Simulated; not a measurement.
# B2Ru (Pmmn): electron–phonon coupling and resistivity

Question: is the lattice of B2Ru (Pmmn) stable, and if so, what are its coupling constant and resistivity?

Method: DFT PBEsol, scalar-relativistic, plane waves, PAW; PAW set soft_1.

The experiments to compare with:

“Possible multigap Type-I superconductivity in the layered Boride RuB2” (2017, arxiv:1709.06954) reports for RuB2, by low-temperature heat capacity (arc-melted polycrystal): Sommerfeld coefficient γ (normal-state electronic specific heat coefficient, 250 Oe data) 1.65 ± 0.02 mJ/(mol K²).

This is a report of a sequence of runs, with most program output left out.

### Step 1. Set-up

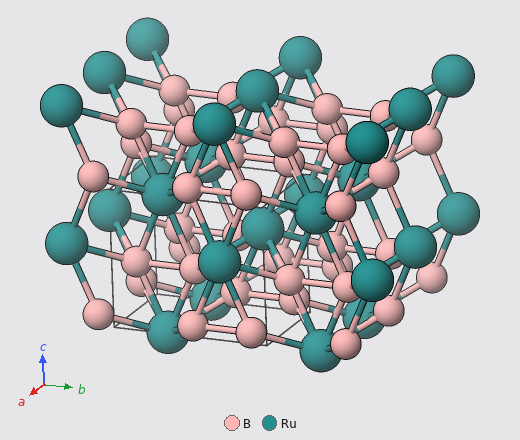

The starting structure, seen slightly off an axis (boron pink, ruthenium teal). 2×2×2 cells are drawn. Some periodic images of atoms are drawn too.

As a file:

```cif
data_structure
_symmetry_space_group_name_H-M 'Pmmn:1'
_symmetry_Int_Tables_number 59
_cell_length_a 2.8650
_cell_length_b 4.6450
_cell_length_c 4.0450
_cell_angle_alpha 90.000
_cell_angle_beta 90.000
_cell_angle_gamma 90.000
_cell_volume 53.83
loop_
_atom_site_label
_atom_site_type_symbol
_atom_site_symmetry_multiplicity
_atom_site_Wyckoff_symbol
_atom_site_fract_x
_atom_site_fract_y
_atom_site_fract_z
_atom_site_occupancy
B1 B 4 e 0.00000 0.80900 0.36100 1
Ru1 Ru 2 a 0.00000 0.00000 0.84920 1
```

### Step 2. Relaxing cell and atoms

The structure is brought to rest under this functional.

The input, input.yaml:

```yaml
crystal:
  lattice:
    - [2.865, 0.0, 0.0]
    - [0.0, 4.645, 0.0]
    - [0.0, 0.0, 4.045]
  atoms:
    - { symbol: B, position: [0.0, 0.809, 0.361] }
    - { symbol: B, position: [0.0, 0.191, 0.361] }
    - { symbol: B, position: [0.5, 0.309, 0.639] }
    - { symbol: B, position: [0.5, 0.691, 0.639] }
    - { symbol: Ru, position: [0.0, 0.0, 0.8492] }
    - { symbol: Ru, position: [0.5, 0.5, 0.1508] }
kpoints:
  mp_grid: { grid: [8, 6, 6] }
hamiltonian:
  xc: pbesol
  pseudopotentials: { kind: paw, paw: { folder: soft_1 }, xc_functional: pbe }
scf:
  occupations: { method: gaussian, width: 0.1 }
output:
  forces: true
  stress: true
  eigenvalues: true
relax:
  adjacent_minimum: "off"
  f_tol: 0.005
  max_steps: 80
  cell: { stress_tol: 0.05 }
```

The run is started by

```console
$ dft run input.yaml --threads 16 --pin off --max-ram 92160MiB --backend cuda --events-out ev --progress --plain --runs-dir out --max-vram 78GiB
```

It took 8.7 s on 1 × NVIDIA GB200 with 16 threads of Arm Neoverse V2, shared host; peak memory 1.1 GiB; 25 s of CPU time.

Relaxation path:

```tsv
step	energy less that of the first step (eV)	largest force component (eV/Å)	pressure (GPa)	volume (Å³)
1	0.0000	0.5088	-4.65	53.83
2	-0.0287	0.3157	-0.20	53.06
3	-0.0397	0.0817	0.54	52.96
4	-0.0410	0.0321	0.03	53.03
5	-0.0410	0.0078	-0.07	53.07
6	-0.0411	0.0001	0.00	53.05
7*	-0.0398	0.0005	-0.01	53.05
```

Relaxation steps marked * repeat the geometry before them on a plane-wave basis chosen anew for their cell, so energy and pressure can jump there.

The run keeps the 8 symmetry operations that it works with, so distortions that break them were not tested.

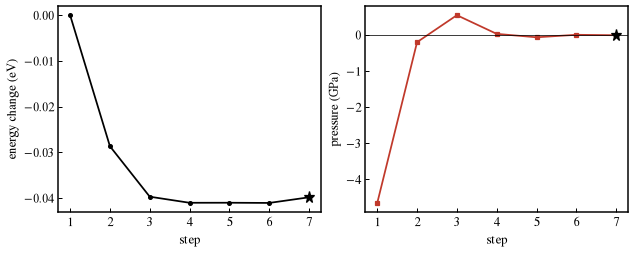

Energy and pressure along the relaxation. Stars mark steps on a basis chosen anew.

```tsv
conventional cell, symmetrised	before	after	change
a (Å)	2.865	2.855	-0.3 %
b (Å)	4.645	4.619	-0.6 %
c (Å)	4.045	4.023	-0.6 %
volume (Å³/atom)	8.97	8.84	-1.5 %
```

The atoms that moved most (Å, as changes of fractional coordinates times the final cell):

```tsv
atom	dx	dy	dz	length
B1	0.000	-0.027	0.007	0.028
B2	0.000	0.027	0.007	0.028
B3	0.000	-0.027	-0.007	0.028
B4	0.000	0.027	-0.007	0.028
```

Numbers from this step:

| Item | Value |
| --- | --- |
| pressure | -0.01238 GPa |
| volume per atom | 8.842 Å³/atom |
| metallic on mesh | yes |
| gap on the k-mesh | 0 eV |

The largest force is now 4.5e-4 eV/Å and the largest stress component 0.020 GPa.

### Step 3. Relaxing tightly for phonons

Residual forces and stress shift phonon frequencies, so the cell is relaxed again, with tight thresholds and the mesh and smearing of this input.

The input, input.yaml:

```yaml
crystal:
  lattice:
    - [2.8552459026, 0.0, 0.0]
    - [0.0, 4.6188912933, 0.0]
    - [0.0, 0.0, 4.0225534629]
  atoms:
    - { symbol: B, position: [0.0, 0.8031557777, 0.3627634379] }
    - { symbol: B, position: [0.0, 0.1968442223, 0.3627634379] }
    - { symbol: B, position: [0.5, 0.3031557777, 0.6372365621] }
    - { symbol: B, position: [0.5, 0.6968442223, 0.6372365621] }
    - { symbol: Ru, position: [0.0, 0.0, 0.8491075583] }
    - { symbol: Ru, position: [0.5, 0.5, 0.1508924417] }
kpoints:
  mp_grid: { grid: [10, 6, 8] }
hamiltonian:
  xc: pbesol
  pseudopotentials: { kind: paw, paw: { folder: soft_1 }, xc_functional: pbe }
scf:
  occupations: { method: methfessel_paxton, width: 0.2 }
output:
  forces: true
  stress: true
  eigenvalues: true
relax:
  adjacent_minimum: "off"
  f_tol: 0.001
  max_steps: 60
  cell: { stress_tol: 0.01 }
```

Wall time 11 s (1 × NVIDIA GB200 with 16 threads); peak memory 1.1 GiB; 39 s of CPU time.

The steps of the relaxation:

```tsv
step	energy less that of the first step (eV)	largest force component (eV/Å)	pressure (GPa)	volume (Å³)
1	0.0000	0.0444	0.01	53.05
2	-0.0004	0.0363	-0.02	53.06
3	-0.0006	0.0124	0.04	53.05
4	-0.0006	0.0013	0.00	53.05
5	-0.0006	0.0003	0.00	53.05
6	-0.0006	0.0003	0.00	53.05
7	-0.0006	0.0001	0.00	53.05
8	-0.0006	0.0001	0.00	53.05
```

The log counts 2 steps on a newly chosen plane-wave basis, not all of them marked here; energy and pressure can jump at such steps.

```tsv
conventional cell, symmetrised	before	after	change
a (Å)	2.855	2.851	-0.2 %
b (Å)	4.619	4.625	+0.1 %
c (Å)	4.023	4.024	+0.0 %
volume (Å³/atom)	8.84	8.84	+0.0 %
```

The relaxed structure:

```cif
data_structure
_symmetry_space_group_name_H-M 'P 1'
_symmetry_Int_Tables_number 1
_cell_length_a 2.8506
_cell_length_b 4.6247
_cell_length_c 4.0243
_cell_angle_alpha 90.000
_cell_angle_beta 90.000
_cell_angle_gamma 90.000
_cell_volume 53.05
loop_
_atom_site_label
_atom_site_type_symbol
_atom_site_fract_x
_atom_site_fract_y
_atom_site_fract_z
_atom_site_occupancy
B1 B 0.00000 0.80401 0.36247 1
B2 B 0.00000 0.19599 0.36247 1
B3 B 0.50000 0.30401 0.63753 1
B4 B 0.50000 0.69599 0.63753 1
Ru5 Ru 0.00000 0.00000 0.84850 1
Ru6 Ru 0.50000 0.50000 0.15150 1
```

Numbers from this step:

```
pressure : -7.05e-4 GPa
```

The largest force is now 7.0e-5 eV/Å and the largest stress component 0.0026 GPa, small enough for phonons.

### Step 4. Electron–phonon run: q 3×2×2, k 9×6×8, scattering 16×8×12

Phonons, couplings and the Boltzmann equation in one run.

The input, input.yaml:

```yaml
crystal:
  lattice:
    - [2.8505843836, 0.0, 0.0]
    - [0.0, 4.624694523, 0.0]
    - [0.0, 0.0, 4.0242994684]
  atoms:
    - { symbol: B, position: [0.0, 0.8040083405, 0.3624652217] }
    - { symbol: B, position: [0.0, 0.1959916595, 0.3624652217] }
    - { symbol: B, position: [0.5, 0.3040083405, 0.6375347783] }
    - { symbol: B, position: [0.5, 0.6959916595, 0.6375347783] }
    - { symbol: Ru, position: [0.0, 0.0, 0.8484987943] }
    - { symbol: Ru, position: [0.5, 0.5, 0.1515012057] }
kpoints:
  mp_grid: { grid: [9, 6, 8] }
hamiltonian:
  xc: pbesol
  pseudopotentials: { kind: paw, paw: { folder: soft_1 }, xc_functional: pbe }
scf:
  occupations: { method: methfessel_paxton, width: 0.2 }
output:
  eigenvalues: true
phonons:
  method: dfpt
  qmesh: [3, 2, 2]
  temperatures: { t_max: 1000, t_step: 50 }
  qpath:
    path:
      - [[0.0, 0.0, 0.0], [0.5, 0.0, 0.0], [0.5, 0.5, 0.0], [0.0, 0.5, 0.0], [0.0, 0.0, 0.0], [0.0, 0.0, 0.5], [0.5, 0.0, 0.5], [0.5, 0.5, 0.5], [0.0, 0.5, 0.5], [0.0, 0.0, 0.5]]
      - [[0.5, 0.0, 0.0], [0.5, 0.0, 0.5]]
    npoints: 6
  electrical_resistivity:
    mesh: [16, 8, 12]
    temperatures: [20.0, 50.0, 80.0, 100.0, 150.0, 200.0, 273.0, 300.0, 400.0, 500.0, 600.0, 800.0]
  superconductivity: { mesh: [16, 8, 12] }
```

Run time: 78 s. Hardware: 1 × NVIDIA GB200 with 16 threads; peak memory 3 GiB.

This step gave:

| Item | Value |
| --- | --- |
| zero-point energy | 0.5341 eV/cell |
| share of imaginary modes in the plain interpolation between solved wavevectors | 0 |
| highest frequency, solved or plainly interpolated | 840.5 cm⁻¹ |
| Debye temperature (second moment) | 974 K |
| resistivity at 300 K | 30.26 μΩ cm, mean of the axes |
| coupling constant λ | 0.389 |
| density of states at the Fermi level | 0.6052 states/eV a spin and cell |
| log mean phonon energy ħω_log | 30.37 meV |
| transport coupling constant λ_tr | 0.3384, 0.4555, 0.4341 (xx, yy, zz) |
| Drude plasma energy | 3.388, 3.794, 3.432 eV (xx, yy, zz) |
| resistivity times mean free path | 22.28, 15.73, 20.33 × 10⁻¹⁶ Ω m² (xx, yy, zz) |
| second-moment phonon energy ħω₂ | 44.34 meV |

Resistivity, by row:

```tsv
T (K)	ρ_xx (μΩ cm)	ρ_yy	ρ_zz	ρ by Ziman's lowest order, mean	ρ by relaxation times, mean	within 2 % of the coarser mesh
20	0.005208	0.004114	0.004373	0.0139	0.007586	no
50	0.5767	0.485	0.5001	0.9356	0.5615	no
80	2.799	2.713	2.707	3.706	2.669	no
100	4.862	4.954	4.974	6.055	4.663	no
150	10.44	11.15	11.74	12.47	10.28	no
200	15.98	17.34	19.1	19.21	16.17	no
273	23.86	26.27	30.33	29.33	24.91	no
300	26.71	29.53	34.53	33.1	28.15	no
400	36.95	41.34	50.02	47.02	39.97	no
500	46.78	52.76	65.19	60.84	51.47	no
600	56.29	63.85	80.03	74.64	62.69	no
800	74.52	85.41	108.8	102.5	84.44	no
```

By its own test the run is not converged in the mesh. λ = 0.389 and 30.3 μΩ cm at 300 K. The run's own test puts 123 % between its two finest meshes on the component of the resistivity at 300 K that moves most, so it is not converged. By the run's own test λ moves by 9 % between its two finest scattering meshes.

[end of part 1 of 2]

[Logs are printed without paths, hosts, clocks, repeated set-up lines and the standing remarks that a program may print on its own settings, such as how far it seeks lower states.]

[Hosts, paths, dates, database ids (printed as entryN), source tags and the programs' standing remarks are cut or masked in the printed files.]
